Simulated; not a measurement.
# Zn_i (4-fold void) in CaZnC2O6 (R-3), charge +2

How does the lattice of CaZnC2O6 (R-3) respond to Zn_i (4-fold void) at charge +2, and which states lie at the filling edge? The model is a cell of 80 host atoms with 1 Zn put in.

Main program and level: unnamed code; plane-wave PAW DFT, PBEsol; relaxation and single points of a defect supercell at fixed charge in a uniform background.

### Step 1. The structure

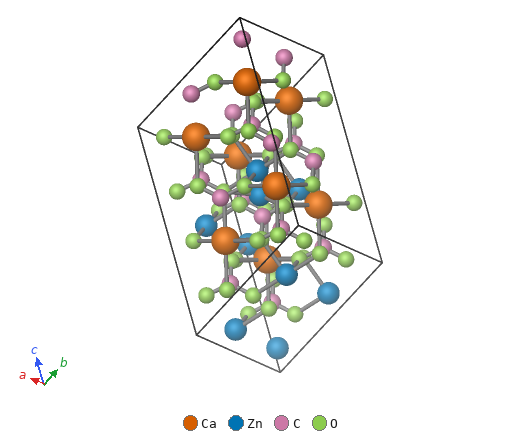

Start, viewed slightly off an axis; calcium orange, zinc blue, carbon pink, oxygen green. Bonds to atoms that aren't drawn are left out.

The cell holds 81 atoms: 8 Ca, 9 Zn, 16 C and 48 O. Cell: a = 11.991 Å, b = 11.991 Å, c = 11.991 Å, α = 47.3°, β = 47.3°, γ = 47.3°. It derives from CaZnC2O6 (space group R-3). Nearest the centre at fractional (0.182, 0.182, 0.182): Zn81 at 0.00 Å, C4 at 1.93 Å, O6 at 1.95 Å, O7 at 1.95 Å, O5 at 1.95 Å, Zn2 at 2.18 Å, O19 at 2.30 Å, O50 at 2.30 Å. The cell carries charge +2.

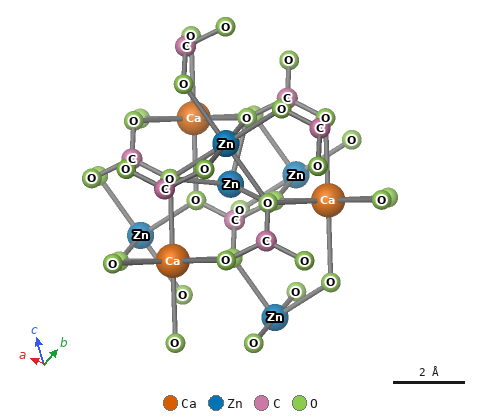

The atoms within 5 Å of the centre.

Screening for the image-charge correction: ε∞ = (3.38, 3.38, 2.61), ε0 = (10.54, 10.54, 8.61), from a response run on this crystal (DFPT, PBEsol) at that run's own cell.

The cell's shortest repeat is 9.6 Å.

### Step 2. Geometry, PBEsol

Each atom starts 0.05 Å or so off its site in a random direction: a symmetric start keeps its symmetry, and would miss off-centre moves and Jahn–Teller distortions. Forces are taken at one point at (¼, ¼, ¼). The cell holds 2 electrons fewer than the neutral one, with a uniform background that keeps it neutral on the whole.

Contents of qp2.relax/input.yaml:

```yaml
crystal:
  lattice:
    - [4.80970327, 2.77688344, 10.62710257]
    - [-4.80970327, 2.77688344, 10.62710257]
    - [0.0, -5.55376699, 10.62710255]
  atoms:
    - { symbol: Ca, position: [0.0, 0.0, 0.0] }
    - { symbol: Zn, position: [0.25, 0.25, 0.25] }
    - { symbol: C, position: [0.37886208, 0.37886208, 0.37886208] }
    - { symbol: C, position: [0.12113792, 0.12113792, 0.12113792] }
    - { symbol: O, position: [0.36525568, 0.01819241, 0.25096024] }
    - { symbol: O, position: [0.25096024, 0.36525568, 0.01819241] }
    - { symbol: O, position: [0.01819241, 0.25096024, 0.36525568] }
    - { symbol: O, position: [0.13474432, 0.48180759, 0.24903976] }
    - { symbol: O, position: [0.24903976, 0.13474432, 0.48180759] }
    - { symbol: O, position: [0.48180759, 0.24903976, 0.13474432] }
    - { symbol: Ca, position: [0.0, 0.0, 0.5] }
    - { symbol: Zn, position: [0.25, 0.25, 0.75] }
    - { symbol: C, position: [0.37886208, 0.37886208, 0.87886208] }
    - { symbol: C, position: [0.12113792, 0.12113792, 0.62113792] }
    - { symbol: O, position: [0.36525568, 0.01819241, 0.75096024] }
    - { symbol: O, position: [0.25096024, 0.36525568, 0.51819241] }
    - { symbol: O, position: [0.01819241, 0.25096024, 0.86525568] }
    - { symbol: O, position: [0.13474432, 0.48180759, 0.74903976] }
    - { symbol: O, position: [0.24903976, 0.13474432, 0.98180759] }
    - { symbol: O, position: [0.48180759, 0.24903976, 0.63474432] }
    - { symbol: Ca, position: [0.0, 0.5, 0.0] }
    - { symbol: Zn, position: [0.25, 0.75, 0.25] }
    - { symbol: C, position: [0.37886208, 0.87886208, 0.37886208] }
    - { symbol: C, position: [0.12113792, 0.62113792, 0.12113792] }
    - { symbol: O, position: [0.36525568, 0.51819241, 0.25096024] }
    - { symbol: O, position: [0.25096024, 0.86525568, 0.01819241] }
    - { symbol: O, position: [0.01819241, 0.75096024, 0.36525568] }
    - { symbol: O, position: [0.13474432, 0.98180759, 0.24903976] }
    - { symbol: O, position: [0.24903976, 0.63474432, 0.48180759] }
    - { symbol: O, position: [0.48180759, 0.74903976, 0.13474432] }
    - { symbol: Ca, position: [0.0, 0.5, 0.5] }
    - { symbol: Zn, position: [0.25, 0.75, 0.75] }
    - { symbol: C, position: [0.37886208, 0.87886208, 0.87886208] }
    - { symbol: C, position: [0.12113792, 0.62113792, 0.62113792] }
    - { symbol: O, position: [0.36525568, 0.51819241, 0.75096024] }
    - { symbol: O, position: [0.25096024, 0.86525568, 0.51819241] }
    - { symbol: O, position: [0.01819241, 0.75096024, 0.86525568] }
    - { symbol: O, position: [0.13474432, 0.98180759, 0.74903976] }
    - { symbol: O, position: [0.24903976, 0.63474432, 0.98180759] }
    - { symbol: O, position: [0.48180759, 0.74903976, 0.63474432] }
    - { symbol: Ca, position: [0.5, 0.0, 0.0] }
    - { symbol: Zn, position: [0.75, 0.25, 0.25] }
    - { symbol: C, position: [0.87886208, 0.37886208, 0.37886208] }
    - { symbol: C, position: [0.62113792, 0.12113792, 0.12113792] }
    - { symbol: O, position: [0.86525568, 0.01819241, 0.25096024] }
    - { symbol: O, position: [0.75096024, 0.36525568, 0.01819241] }
    - { symbol: O, position: [0.51819241, 0.25096024, 0.36525568] }
    - { symbol: O, position: [0.63474432, 0.48180759, 0.24903976] }
    - { symbol: O, position: [0.74903976, 0.13474432, 0.48180759] }
    - { symbol: O, position: [0.98180759, 0.24903976, 0.13474432] }
    - { symbol: Ca, position: [0.5, 0.0, 0.5] }
    - { symbol: Zn, position: [0.75, 0.25, 0.75] }
    - { symbol: C, position: [0.87886208, 0.37886208, 0.87886208] }
    - { symbol: C, position: [0.62113792, 0.12113792, 0.62113792] }
    - { symbol: O, position: [0.86525568, 0.01819241, 0.75096024] }
    - { symbol: O, position: [0.75096024, 0.36525568, 0.51819241] }
    - { symbol: O, position: [0.51819241, 0.25096024, 0.86525568] }
    - { symbol: O, position: [0.63474432, 0.48180759, 0.74903976] }
    - { symbol: O, position: [0.74903976, 0.13474432, 0.98180759] }
    - { symbol: O, position: [0.98180759, 0.24903976, 0.63474432] }
    - { symbol: Ca, position: [0.5, 0.5, 0.0] }
    - { symbol: Zn, position: [0.75, 0.75, 0.25] }
    - { symbol: C, position: [0.87886208, 0.87886208, 0.37886208] }
    - { symbol: C, position: [0.62113792, 0.62113792, 0.12113792] }
    - { symbol: O, position: [0.86525568, 0.51819241, 0.25096024] }
    - { symbol: O, position: [0.75096024, 0.86525568, 0.01819241] }
    - { symbol: O, position: [0.51819241, 0.75096024, 0.36525568] }
    - { symbol: O, position: [0.63474432, 0.98180759, 0.24903976] }
    - { symbol: O, position: [0.74903976, 0.63474432, 0.48180759] }
    - { symbol: O, position: [0.98180759, 0.74903976, 0.13474432] }
    - { symbol: Ca, position: [0.5, 0.5, 0.5] }
    - { symbol: Zn, position: [0.75, 0.75, 0.75] }
    - { symbol: C, position: [0.87886208, 0.87886208, 0.87886208] }
    - { symbol: C, position: [0.62113792, 0.62113792, 0.62113792] }
    - { symbol: O, position: [0.86525568, 0.51819241, 0.75096024] }
    - { symbol: O, position: [0.75096024, 0.86525568, 0.51819241] }
    - { symbol: O, position: [0.51819241, 0.75096024, 0.86525568] }
    - { symbol: O, position: [0.63474432, 0.98180759, 0.74903976] }
    - { symbol: O, position: [0.74903976, 0.63474432, 0.98180759] }
    - { symbol: O, position: [0.98180759, 0.74903976, 0.63474432] }
    - { symbol: Zn, position: [0.181599, 0.181599, 0.181599] }
  host:
    repeats: [2, 2, 2]
    atoms:
      - { symbol: Ca, position: [0.0, 0.0, 0.0] }
      - { symbol: Zn, position: [0.5, 0.5, 0.5] }
      # ... 8 more atoms of the perfect host
total_charge: 2
basis:
  ecutwfc: 420
  xc_grid: 2
hamiltonian:
  xc: pbesol
kpoints:
  mp_grid: { grid: [1, 1, 1], shift: [0.25, 0.25, 0.25] }
scf:
  occupations: { method: fixed }
  max_iter: 100
output:
  forces: true
  charged_corrections:
    epsilon: [3.38, 3.38, 2.61]
    static_epsilon: [10.54, 10.54, 8.61]
    defect_position: [0.181599, 0.181599, 0.181599]
relax:
  f_tol: 0.02
  max_steps: 80
  random_displacement: { amplitude: 0.05, seed: 7274 }
checkpoint:
  write: "../qp2.relax.run"
  compress: false
  write_wavefunctions: true
  write_every: 100000
```

Started as:

```
$ dft run input.yaml --threads 4 --pin off --max-ram 7536MiB --backend cpu --events-out ev --progress --plain --runs-dir out
```

Numbers of over 12 decimals in the logs are rounded to 6 here.

The log of the run:

```text
[... repeated set-up lines and file paths are left out, and long positions are rounded to six places ...]
Engine: dft, aarch64-unknown-linux-gnu
Pseudopotentials: kind: paw
Pseudopotential: Ca, paw, valence charge 10, recommended cutoff 420 eV (normal), Ca.paw
Pseudopotential: Zn, paw, valence charge 12, recommended cutoff 420 eV (normal), Zn.paw
Pseudopotential: C, paw, valence charge 4, recommended cutoff 420 eV (normal), C.paw
Pseudopotential: O, paw, valence charge 6, recommended cutoff 420 eV (normal), O.paw
Functional definition: PBEsol
  exchange = pbesol_x
  correlation = pbesol_c
Crystal: 81 atoms, lattice volume = 851.613 Å³
Basis set: ecut = 420 eV, 16631 PW (Γ), exchange–correlation on 162×162×162 points (8 copies of the dense FFT grid, shifted against one another)
Bands: 350, of which v1, the nominal top of the filled ones, is band 269 counted from 1 (268 counted from 0)
Symmetry: 1 space group operations
k-points: 1
Non-local potential: Ca, projectors of the file, l = 0: 3, l = 1: 2, l = 2: 2
Non-local potential: Zn, projectors of the file, l = 0: 2, l = 1: 2, l = 2: 3, l = 3: 1
Non-local potential: C, projectors of the file, l = 0: 2, l = 1: 2, l = 2: 1
Non-local potential: O, projectors of the file, l = 0: 2, l = 1: 2, l = 2: 1
PAW form: soft (Blöchl's): semilocal exchange-correlation on the pseudo side does not see the compensation charge
PAW frozen core: Ca, regenerated for the run's functional, and the local potential with it (the file was generated under x = pbe(κ = 0.804, μ = 0.219515), c = pbe(β = 0.066725))
PAW frozen core: Zn, regenerated for the run's functional, and the local potential with it (the file was generated under x = pbe(κ = 0.804, μ = 0.219515), c = pbe(β = 0.066725))
PAW frozen core: C, regenerated for the run's functional, and the local potential with it (the file was generated under x = pbe(κ = 0.804, μ = 0.219515), c = pbe(β = 0.066725))
PAW frozen core: O, regenerated for the run's functional, and the local potential with it (the file was generated under x = pbe(κ = 0.804, μ = 0.219515), c = pbe(β = 0.066725))
PAW one-centre angular grid: Ca, 110 points (default); XC on 64 Gauss nodes
PAW one-centre angular grid: Zn, 590 points (default); XC on 64 Gauss nodes
PAW one-centre angular grid: C, 110 points (default); XC on 64 Gauss nodes
PAW one-centre angular grid: O, 110 points (default); XC on 64 Gauss nodes
Initial density: superposition of atomic densities (neutral atoms scaled as one to the charged cell's electrons: chi_scale 0, normalization atom), corrected by the library's trained network
Initial wavefunctions: pseudopotential atomic-orbital guess
Functional: x = pbesol(κ = 0.804, μ = 0.123457), c = pbesol(β = 0.046)
SCF iter   1: F=—  HF=-74783.543463 eV  |F-HF|=—  |Δ(HF+E_count)|=         —  Δρ=1.13e-2  dr2=1.52e0  ethr=1.77e-3  ⟨swp⟩=5.0  Hψ=1128  notcnv=0  defer=78
preconditioner: auto → Resta (q_TF=auto, 2.527 Å⁻¹)  ε∞=4.1  [insulator: Δε(μ)=2.544 eV  Ē_g=16.406 eV  n_scr=218 (ndim 8)  ℏωp=29.1 eV  f_vac=0.031  ε∞_Penn≈4.1]
SCF iter   2: F=—  HF=-74783.123026 eV  |F-HF|=—  |Δ(HF+E_count)|=   4.20e-1  Δρ=3.94e-3  dr2=3.16e-1  ethr=2.83e-4  ⟨swp⟩=3.0  Hψ=549  notcnv=0  defer=79
SCF iter   3: F=—  HF=-74783.028482 eV  |F-HF|=—  |Δ(HF+E_count)|=   9.45e-2  Δρ=2.29e-3  dr2=7.66e-2  ethr=5.87e-5  ⟨swp⟩=3.0  Hψ=540  notcnv=0  defer=79
SCF iter   4: F=—  HF=-74783.003799 eV  |F-HF|=—  |Δ(HF+E_count)|=   2.47e-2  Δρ=1.27e-3  dr2=1.23e-2  ethr=1.42e-5  ⟨swp⟩=3.0  Hψ=551  notcnv=0  defer=79
SCF iter   5: F=—  HF=-74783.001401 eV  |F-HF|=—  |Δ(HF+E_count)|=   2.40e-3  Δρ=4.62e-4  dr2=1.68e-3  ethr=2.28e-6  ⟨swp⟩=2.0  Hψ=537  notcnv=0  defer=79
SCF iter   6: F=—  HF=-74783.001762 eV  |F-HF|=—  |Δ(HF+E_count)|=   3.61e-4  Δρ=1.39e-4  dr2=1.48e-4  ethr=3.12e-7  ⟨swp⟩=2.0  Hψ=536  notcnv=0  defer=79
SCF iter   7: F=—  HF=-74783.001825 eV  |F-HF|=—  |Δ(HF+E_count)|=   6.32e-5  Δρ=1.00e-4  dr2=6.75e-5  ethr=2.74e-8  ⟨swp⟩=3.0  Hψ=610  notcnv=0  defer=79
SCF iter   8: F=—  HF=-74783.001815 eV  |F-HF|=—  |Δ(HF+E_count)|=   1.06e-5  Δρ=3.98e-5  dr2=1.01e-5  ethr=1.25e-8  ⟨swp⟩=2.0  Hψ=533  notcnv=0  defer=79
SCF iter   9: F=-74783.001814 eV  HF=-74783.001816 eV  |F-HF|=1.92e-6  |Δ(HF+E_count)|=   1.07e-6  Δρ=1.83e-5  dr2=2.68e-6  ethr=1.86e-9  ⟨swp⟩=4.0  Hψ=1072  notcnv=0
SCF 1 converged in 9 iterations: F = -74783.001814 eV  dr2 = 2.68e-6
  greatest PAW one-centre occupation: 0.996 electrons in one spin orbital (limit 2), on the Ca atom at site 30 (counted from 0), in its partial waves of l = 0
relax step   1: F+E_penalty+E_count = -74783.00181393 eV  Δ(F+E_penalty+E_count) = +0.000e0 eV  max|allowed force component| = 6.499e0 eV/Å  Δτ_max = 0.0000 Å  (9 SCF iters, dr2 threshold 1.00e-5 eV, accepted)
[... the SCF cycles and remarks between the steps are left out from here to the last step ...]
relax step   2: F+E_penalty+E_count = -74786.80184047 eV  Δ(F+E_penalty+E_count) = -3.800e0 eV  max|allowed force component| = 3.448e0 eV/Å  Δτ_max = 0.1950 Å  (7 SCF iters, dr2 threshold 1.00e-4 eV, accepted)
relax step   3: F+E_penalty+E_count = -74788.22238598 eV  Δ(F+E_penalty+E_count) = -1.421e0 eV  max|allowed force component| = 1.458e0 eV/Å  Δτ_max = 0.2000 Å  (7 SCF iters, dr2 threshold 1.00e-4 eV, accepted)
relax step   4: F+E_penalty+E_count = -74788.69080736 eV  Δ(F+E_penalty+E_count) = -4.684e-1 eV  max|allowed force component| = 7.251e-1 eV/Å  Δτ_max = 0.2000 Å  (7 SCF iters, dr2 threshold 1.00e-4 eV, accepted)
relax step   5: F+E_penalty+E_count = -74788.91113632 eV  Δ(F+E_penalty+E_count) = -2.203e-1 eV  max|allowed force component| = 4.326e-1 eV/Å  Δτ_max = 0.2000 Å  (7 SCF iters, dr2 threshold 9.40e-5 eV, accepted)
relax step   6: F+E_penalty+E_count = -74789.02968660 eV  Δ(F+E_penalty+E_count) = -1.186e-1 eV  max|allowed force component| = 3.383e-1 eV/Å  Δτ_max = 0.1950 Å  (7 SCF iters, dr2 threshold 4.63e-5 eV, accepted)
relax step   7: F+E_penalty+E_count = -74789.11314952 eV  Δ(F+E_penalty+E_count) = -8.346e-2 eV  max|allowed force component| = 2.365e-1 eV/Å  Δτ_max = 0.2000 Å  (7 SCF iters, dr2 threshold 4.07e-5 eV, accepted)
relax step   8: F+E_penalty+E_count = -74789.16545543 eV  Δ(F+E_penalty+E_count) = -5.231e-2 eV  max|allowed force component| = 9.833e-2 eV/Å  Δτ_max = 0.1893 Å  (7 SCF iters, dr2 threshold 2.73e-5 eV, accepted)
relax step   9: F+E_penalty+E_count = -74789.17161536 eV  Δ(F+E_penalty+E_count) = -6.160e-3 eV  max|allowed force component| = 4.144e-2 eV/Å  Δτ_max = 0.0462 Å  (7 SCF iters, dr2 threshold 1.67e-6 eV, accepted)
SCF iter   1: F=—  HF=-74789.173074 eV  |F-HF|=—  |Δ(HF+E_count)|=         —  Δρ=1.00e-3  dr2=3.95e-3  ethr=6.18e-6  ⟨swp⟩=6.0  Hψ=697  notcnv=0  defer=79
SCF iter   2: F=—  HF=-74789.171719 eV  |F-HF|=—  |Δ(HF+E_count)|=   1.35e-3  Δρ=4.75e-4  dr2=8.52e-4  ethr=7.35e-7  ⟨swp⟩=2.0  Hψ=526  notcnv=0  defer=79
SCF iter   3: F=—  HF=-74789.171483 eV  |F-HF|=—  |Δ(HF+E_count)|=   2.36e-4  Δρ=1.09e-4  dr2=7.69e-5  ethr=1.58e-7  ⟨swp⟩=2.0  Hψ=506  notcnv=0  defer=79
SCF iter   4: F=—  HF=-74789.172341 eV  |F-HF|=—  |Δ(HF+E_count)|=   8.58e-4  Δρ=3.88e-5  dr2=1.02e-5  ethr=1.43e-8  ⟨swp⟩=2.0  Hψ=528  notcnv=0  defer=78
SCF iter   5: F=—  HF=-74789.172342 eV  |F-HF|=—  |Δ(HF+E_count)|=   1.22e-6  Δρ=1.99e-5  dr2=2.63e-6  ethr=1.90e-9  ⟨swp⟩=2.0  Hψ=462  notcnv=0  defer=78
SCF iter   6: F=—  HF=-74789.172341 eV  |F-HF|=—  |Δ(HF+E_count)|=   7.85e-7  Δρ=7.32e-6  dr2=4.56e-7  ethr=4.89e-10  ⟨swp⟩=2.0  Hψ=515  notcnv=0  defer=78
SCF iter   7: F=-74789.172341 eV  HF=-74789.172341 eV  |F-HF|=1.03e-8  |Δ(HF+E_count)|=   2.58e-8  Δρ=2.66e-6  dr2=8.15e-8  ethr=1.86e-11  ⟨swp⟩=5.0  Hψ=1100  notcnv=0
SCF 10 converged in 7 iterations: F = -74789.172341 eV  dr2 = 8.15e-8
relax step  10: F+E_penalty+E_count = -74789.17234099 eV  Δ(F+E_penalty+E_count) = -7.256e-4 eV  max|allowed force component| = 1.333e-2 eV/Å  Δτ_max = 0.0143 Å  (7 SCF iters, accepted)
NSCF: frozen V_eff on 1 k-points
the band table was solved once a step of the walk had ended and its energy, with any forces and stress, was formed, with the checks that follow a solve (1522 applications of the Hamiltonian). They found nothing against the state; [...]
SCF converged after 7 iterations
Free energy (F): -74789.172341 eV
Harris-Foulkes:  -74789.172341 eV  (|F-HF|=1.03e-8)
Internal energy: -74789.172341 eV  (E = F + TS)
E sigma→0 (E₀):  -74789.172341 eV
Fermi energy:    5.994397 eV
--- Per-component energies (eV) ---
  E_band       = -1835.600956
  E_kinetic    = 13258.937438
  E_local      = -41314.364968  (includes V_loc(G=0)·N_el)
  E_nonlocal   = 8880.275612
  E_hartree    = 15285.848135
  E_xc         = -6516.938716
  E_vxc        = -7205.623135  (∫ρ·V_xc dr)
  E_paw        = -31728.646473  (= ΣΔE_a)
  E_vpaw       = -6026.638747  (= ΣTr[D̂ρ^β])
  E_aug_tail   = 0.115620  (compensation charges beyond the density's cutoff)
  E_ewald      = -32664.556965
  E_core_change = 10.157977  (= ΣΔE_core)
  E_smearing   = -0.000000  (= −TS)
  E_closure    = -0.000000  (closes the sum)
  E_deformation_potential = 28.883664  (in the stress; not in F)
  Σ components = -74789.172341   (vs F -74789.172341, Δ=0.00e0)
--- Forces (eV/Å), atoms counted from 1 ---
  atom   1  Ca    -0.00142048     0.00019513     0.00348730
  atom   2  Zn    -0.00059474     0.00031013    -0.01019066
  [... 1 atom left out ...]
  atom   4  C      0.00166967    -0.00176060    -0.00780687
  atom   5  O     -0.00069609    -0.00028741     0.00421630
  atom   6  O      0.00296214    -0.00068963     0.00503851
  atom   7  O     -0.00218631     0.00410796     0.00476089
  [... 11 atoms left out ...]
  atom  19  O     -0.00017310     0.00180928     0.00299065
  [... 8 atoms left out ...]
  atom  28  O      0.00114231    -0.00003760     0.00158443
  [... 12 atoms left out ...]
  atom  41  Ca    -0.00151938    -0.00021757    -0.00641686
  [... 8 atoms left out ...]
  atom  50  O     -0.00153289    -0.00014819     0.00350922
  [... 30 atoms left out ...]
  atom  81  Zn     0.00067253     0.00136564     0.01332544
  max |Σ_I F_I| component: 6.42e-5 eV/Å
--- Charged-cell corrections in eV (Makov–Payne, q = +2.000 e, ε = [10.540, 10.540, 8.610]) ---
  F (periodic)     = -74789.172341  (uncorrected; the corrections below are reported, never added to it)
  E_corr1          = +0.859934  (monopole, q²α_M/2ε̄L, of the cell on which ε is isotropic)
  F Makov-Payne    = -74788.312407  (F + E_corr1; no measured alignment; for a localised charge, not one spread in a band: unchecked)
  no potential alignment in this run, which stands beside a crystal: run the host's input off dft write-host-input, and read the two finished runs by dft place-levels (neither reads a slab, a wire or a sheet, whose cell leaves a vacuum)
--- Band table (eV) ---
  k-point 0: bands = ["-31.8661", "-31.8656", "-31.8646", "-31.8641", [... 342 left out ...] "15.7382", "15.9580", "15.9600", "16.0210"]
--- Relaxed structure (10 steps of the walk, 10 accepted, 0 SCFs on fresh bases) ---
  F+E_penalty+E_count = -74789.17234099 eV   max|allowed force component| = 1.333e-2 eV/Å
  atoms:
    - { symbol: Ca, position: [0.001630, 0.000212, -0.000193] }
    - { symbol: Zn, position: [0.293043, 0.291408, 0.290982] }
    [... 1 atom left out ...]
    - { symbol: C, position: [0.122091, 0.120794, 0.120083] }
    - { symbol: O, position: [0.387981, 0.002552, 0.231396] }
    - { symbol: O, position: [0.233147, 0.386613, 0.002044] }
    - { symbol: O, position: [0.003710, 0.231800, 0.386208] }
    [... 11 atoms left out ...]
    - { symbol: O, position: [0.254475, 0.127775, 0.983871] }
    [... 8 atoms left out ...]
    - { symbol: O, position: [0.129152, 0.984605, 0.252504] }
    [... 12 atoms left out ...]
    - { symbol: Ca, position: [0.520241, -0.011792, -0.020958] }
    [... 8 atoms left out ...]
    - { symbol: O, position: [0.985842, 0.253149, 0.127058] }
    [... 30 atoms left out ...]
    - { symbol: Zn, position: [0.207296, 0.206064, 0.205662] }
```

Wall time 2.9 min (4 threads of Arm Neoverse V1, shared host); peak memory 2.1 GiB.

(Part 1 of 2 ends here.)

[Logs are printed without paths, hosts, clocks, repeated set-up lines and the standing remarks that a program may print on its own settings, such as how far it seeks lower states.]

[Hosts, paths, dates, database ids (printed as entryN), source tags and the programs' standing remarks are cut or masked in the printed files.]

[A defect's name tells the site on which it was built; relaxed atoms can leave that site.]

[For some hosts the program warned that the k-mesh of the response run may be too coarse for force constants and the static dielectric constant; such warnings are not shown here.]
